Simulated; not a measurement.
# SnO2 (Pnnm): converging the G0W0 gap, part 2 of 2

Wanted: a G0W0 gap for SnO2 (Pnnm) that is converged in bands and cutoff, or an estimate of the limit.

G0W0 on PBE, plane waves, PAW. Known limits of the many-body steps: not at the basis limit; no spin-orbit coupling; coarse k mesh.

So far. Step 2 (171 empty bands, screening to 100 eV): The gap on the mesh goes from 0.81 eV to 1.94 eV, a correction of +1.13 eV. Between the two edge states, bare exchange in place of the xc potential would open the gap by 8.92 eV, and correlation takes back 7.79 eV.

## Step 3: 485 empty bands, screening to 200 eV

Bands and screening cutoff are moved together, since each hides the error of the other.

input.yaml reads:

```yaml
crystal:
  lattice:
    - [4.788004, 0.0, 0.0]
    - [0.0, 4.866582, 0.0]
    - [0.0, 0.0, 3.240898]
  atoms:
    - { symbol: Sn, position: [0.5, 0.5, 0.5] }
    - { symbol: Sn, position: [0.0, 0.0, 0.0] }
    - { symbol: O, position: [0.291855, 0.321042, 0.0] }
    - { symbol: O, position: [0.791855, 0.178958, 0.5] }
    - { symbol: O, position: [0.208145, 0.821042, 0.5] }
    - { symbol: O, position: [0.708145, 0.678958, 0.0] }
kpoints:
  mp_grid: { grid: [4, 4, 4] }
hamiltonian:
  xc: pbe
scf:
  occupations: { method: fixed }
gw:
  n_empty_bands: 485
  ecut_chi: 200.0
  qp_bands: [v2, c2]
  qp_kpoints: band_edges
  screening: { model: contour_deformation }
```

On the command line:

```bash
$ dft run input.yaml --threads 3 --pin off --max-ram 64512MiB --backend cuda --events-out ev --progress --plain --runs-dir out --devices 1 --max-vram 24GiB  # rebuilt from the run's record
```

Numbers of over 12 decimals in the logs are rounded to 6 here.

What it wrote:

```text
GPUs: using 1 of 1 available (devices: 1).
[...]
GPU FFT provider: cuFFT
GPU libraries: cuBLAS 13.8.2, cuFFT 12.4.0, cuSOLVER 12.3.4
Crystal: 6 atoms, lattice volume = 75.517 Å³
Basis set: ecut = 420 eV, 1479 PW (Γ)
Bands: 32, of which v1, the nominal top of the filled ones, is band 26 counted from 1 (25 counted from 0)
Symmetry: 8 space group operations
[...]
k-points: 27 of 64
[...]
GPU buffer pool allocated for 31104 grid points (all kernels)
[...]
SCF iter   1: F=—  HF=-14317.943911 eV  |F-HF|=—  |Δ(HF+E_count)|=         —  Δρ=1.30e-3  dr2=5.39e-4  ethr=1.77e-3  ⟨swp⟩=4.0  Hψ=3374  notcnv=0  defer=108
[...]
SCF iter   6: F=-14317.945827 eV  HF=-14317.945827 eV  |F-HF|=1.43e-9  |Δ(HF+E_count)|=   9.95e-8  Δρ=2.03e-6  dr2=2.66e-9  ethr=1.17e-10  ⟨swp⟩=7.1  Hψ=3890  notcnv=0
SCF 1 converged in 6 iterations: F = -14317.945827 eV  dr2 = 2.66e-9
[...]
NSCF: frozen V_eff on 27 k-points, pencils in batches of 32, up to order 128
[...]
NSCF: frozen V_eff on 27 k-points
G₀W₀ screening: q 1/27
[... further progress lines ...]
SCF converged after 6 iterations
Free energy (F): -14317.945827 eV
[...]
Internal energy: -14317.945827 eV  (E = F + TS)
E sigma→0 (E₀):  -14317.945827 eV
Fermi energy:    8.635400 eV
[...]
--- Band table (eV; the first three rows and the last of 27) ---
  k-point 0: bands = [... 22 lower, 7.5120, 8.0203, 8.0267, 8.6354, 9.4405, 14.3882, 14.7342, 14.8904, ... 2 higher]
  k-point 1: bands = [... 22 lower, 6.2264, 7.9153, 7.9868, 8.2553, 11.9786, 15.0521, 16.7399, 16.8529, ... 2 higher]
  k-point 2: bands = [... 22 lower, 7.2096, 7.2096, 7.6004, 7.6004, 14.2857, 14.2857, 18.0738, 18.0738, ... 2 higher]
  k-point 26: bands = [... 22 lower, 7.8099, 7.8099, 7.9792, 7.9792, 13.0751, 13.0751, 17.3423, 17.3423, ... 2 higher]
[...]
0    25      8.0267   -26.2371     4.7704   -20.6703  0.7218     7.1917     7.2302  root
     0    26      8.6354   -26.4294     4.7515   -20.8497  0.7278     7.7763     7.8072  root
     0    27      9.4405   -15.1814    -2.9863   -18.5237  0.7955     9.7987     9.7964  root
     0    28     14.3882   -12.4348    -4.9173   -18.0933  0.7678    15.1437    15.1293  root
     1    25      7.9868   -26.4386     4.9021   -20.6979  0.7202     7.1104     7.1480  root
     1    26      8.2553   -26.4254     5.2337   -20.2714  0.7177     7.3042     7.3350  root
     1    27     11.9786   -15.9156    -3.6558   -20.2625  0.7773    12.6843    12.6697  root
     1    28     15.0521   -14.1111    -5.1826   -20.2457  0.7505    16.0292    16.0041  root
[...]
2    27     14.2857   -14.8326    -4.8375   -20.6067  0.7609    15.2537    15.2223  root ?
     2    28     14.2857   -14.8326    -4.8375   -20.6067  0.7609    15.2537    15.2223  root ?
     3    25      8.0496   -26.3317     4.8121   -20.7141  0.7215     7.2034     7.2441  root ?
     3    26      8.3346   -26.3628     5.0825   -20.3902  0.7205     7.4101     7.4446  root ?
[...]
16    27     13.4672   -14.6851    -4.4814   -19.9796  0.7694    14.3035    14.2802  root ?
    16    28     13.4672   -14.6851    -4.4814   -19.9796  0.7694    14.3035    14.2802  root ?
[...]
22    27     13.4482   -14.6920    -4.4735   -19.9763  0.7727    14.2859    14.2590  root ?
    22    28     13.4482   -14.6920    -4.4735   -19.9763  0.7727    14.2859    14.2590  root ?
    26    25      7.9792   -26.5194     5.3561   -20.2359  0.7148     7.0104     7.0519  root
    26    26      7.9792   -26.5194     5.3561   -20.2359  0.7148     7.0104     7.0519  root
    26    27     13.0751   -13.4591    -4.4057   -18.6009  0.7868    13.8307    13.8113  root
    26    28     13.0751   -13.4591    -4.4057   -18.6009  0.7868    13.8307    13.8113  root
```

The job ended after 40 s (1 × NVIDIA H100 80GB HBM3 (shared by 3 runs) with 3 threads of AMD EPYC 7R13 (Zen 3), shared host; peak memory 2.6 GiB; 64 s of CPU time).

This step gave:

| Quantity | Value |
| --- | --- |
| bands summed | 511 |
| RPA ε∞ on this mesh (eigenvalues) | 5.179, 5.409, 5.441 |
| plane waves in the screening matrix | 495 |
| q-points in the mesh | 64 |
| G0W0 gap on the mesh | 1.989 eV |
| k of the valence top | 0, 0, 0 |
| k of the conduction bottom | 0, 0, 0 |
| starting gap on the mesh | 0.8051 eV |
| Z at the valence top | 0.7278 |
| Z at the conduction bottom | 0.7955 |
| least direct G0W0 gap on the computed points | 1.989 eV |

Against the run with 4×4×4 mesh, 171 empty bands, screening to 100 eV, the gap moves by +0.05 eV.

## Step 4: Changing the frequency model: 4×4×4 mesh, 485 empty bands, screening to 200 eV, plasmon pole

A plasmon pole stands in for the full frequency dependence of the screening; this run shows what that costs in accuracy.

Edit input.yaml of step 3 so:

```diff
@@ -23,2 +23,2 @@
   qp_kpoints: band_edges
-  screening: { model: contour_deformation }
+  screening: { model: godby_needs }
```

What it wrote:

```text
GPUs: using 1 of 1 available (devices: 1).
[...]
GPU FFT provider: cuFFT
GPU libraries: cuBLAS 13.8.2, cuFFT 12.4.0, cuSOLVER 12.3.4
Crystal: 6 atoms, lattice volume = 75.517 Å³
Basis set: ecut = 420 eV, 1479 PW (Γ)
Bands: 32, of which v1, the nominal top of the filled ones, is band 26 counted from 1 (25 counted from 0)
Symmetry: 8 space group operations
[...]
k-points: 27 of 64
[...]
1    28     15.0521   -14.1111    -4.9287   -20.2457  0.7996    16.2532    16.2580  root
[...]
26    25      7.9792   -26.5194     5.3518   -20.2359  0.7721     7.0405     7.0476  root
    26    26      7.9792   -26.5194     5.3518   -20.2359  0.7721     7.0405     7.0476  root
    26    27     13.0751   -13.4591    -4.2533   -18.6009  0.8238    13.9667    13.9637  root
    26    28     13.0751   -13.4591    -4.2533   -18.6009  0.8238    13.9667    13.9637  root
[key lines of the parts left out:]
SCF converged after 6 iterations
Free energy (F): -14317.945827 eV
Fermi energy:    8.635400 eV
```

The job ended after 37 s (1 × NVIDIA H100 80GB HBM3 (shared by 3 runs) with 3 threads; peak memory 2.9 GiB).

Numbers from this step:

- bands summed: 511
- plasmon-pole fit frequency: 30.81 eV
- RPA ε∞ on this mesh (eigenvalues): 5.179, 5.409, 5.441
- plane waves in the screening matrix: 495
- G0W0 gap on the mesh: 2.066 eV
- k of the valence top: 0, 0, 0
- k of the conduction bottom: 0, 0, 0
- starting gap on the mesh: 0.8051 eV
- least direct G0W0 gap on the computed points: 2.066 eV

Against the run with 4×4×4 mesh, 485 empty bands, screening to 200 eV, the gap moves by +0.08 eV.

## Step 5: The runs together

Times are wall times on 1 × NVIDIA H100 80GB HBM3 (shared by 3 runs) with 3 threads of AMD EPYC 7R13 (Zen 3), shared host, good to a factor of about two.

```csv
mesh,files,frequency,bands summed,cutoff (eV),start (eV),G0W0 (eV),time,host memory (GiB)
4×4×4,default PAW,contour deformation,197,100,0.805,1.938,11 s,1.3
4×4×4,default PAW,contour deformation,511,200,0.805,1.989,40 s,2.6
4×4×4,default PAW,plasmon pole,511,200,0.805,2.066,37 s,2.9
```

How the two edges are built up, in eV (the quasiparticle level is the starting level plus Σx plus Σc less Vxc):

| run | edge | start | Σx | Σc | Vxc | Z | QP |
| --- | --- | --- | --- | --- | --- | --- | --- |
| 197 bands | valence top | 8.64 | -26.43 | 5.07 | -20.85 | 0.73 | 8.13 |
| 197 bands | conduction bottom | 9.44 | -15.18 | -2.72 | -18.52 | 0.80 | 10.07 |
| 511 bands | valence top | 8.64 | -26.43 | 4.75 | -20.85 | 0.73 | 7.81 |
| 511 bands | conduction bottom | 9.44 | -15.18 | -2.99 | -18.52 | 0.80 | 9.80 |

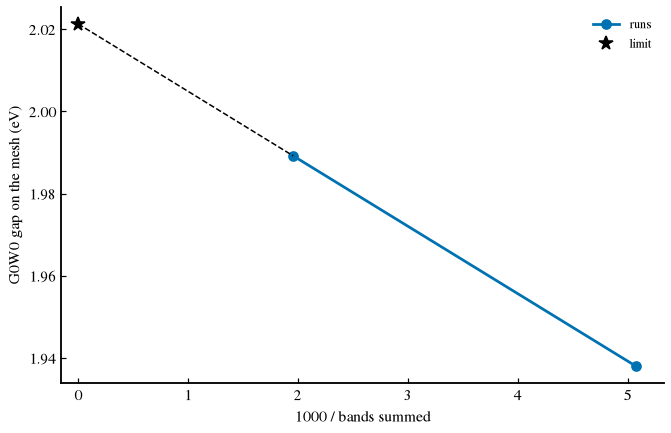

The gap against one over the number of bands; the dashed line carries the two highest rungs to the limit.

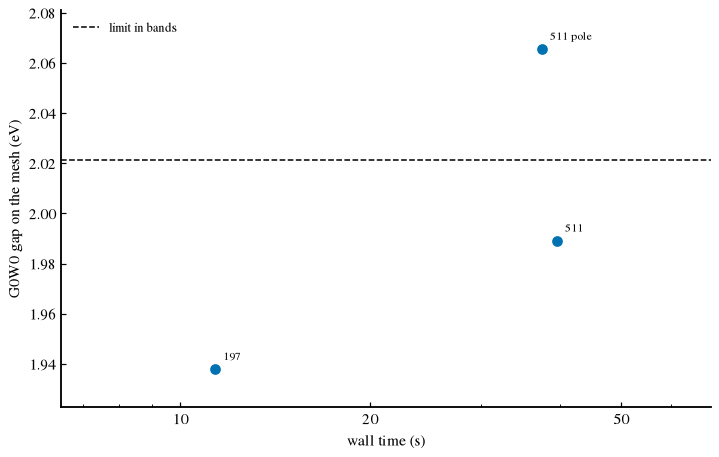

Result against wall time.

## Step 6: Outcome

| Item | Value |
| --- | --- |
| 197 bands, 100 eV | 1.938 eV |
| 511 bands, 200 eV | 1.989 eV |
| estimated limit in bands and cutoff | 2.02 eV |
| mesh and start | 4×4×4, PBE |

A line in one over the bands through the two rungs gives 2.02 eV, +0.03 eV from the top rung; with two points alone it is an unchecked estimate. The rungs stand 0.08 eV (197 bands) and 0.03 eV (511 bands) from it. From 197 to 511 bands the gap moves by +0.05 eV while the time grows 3.5-fold. Σc changes by −0.32 eV at the valence top and −0.27 eV at the conduction bottom, so the levels themselves move more than the gap between them. The plasmon-pole model gives +0.08 eV against contour deformation, 6 % of the correction, and saved no time in this program. The 4×4×4 mesh is coarse for this cell (its supercell is 13 Å along the shortest edge). The RPA ε∞ on it, from the PBE start, is 5.18, 5.41 and 5.44; such meshes misread the long-range screening, most where the gap is narrow. The many-body steps are scalar-relativistic: spin-orbit coupling is not in them.

[Paths, hosts, dates, memory and timing lines, banners, echoed tables and standing remarks are left out of the program output.]

[Logs are printed without paths, hosts, clocks, repeated set-up lines and the standing remarks that a program may print on its own settings, such as how far it seeks lower states.]

[Runs of the session that timed out or met a known fault of the program may be left out.]

[Cells called generated may have been cut or substituted from an entry of the Crystallography Open Database or the Materials Project.]

[Hosts, paths, dates, database ids (printed as entryN), source tags and the programs' standing remarks are cut or masked in the printed files.]
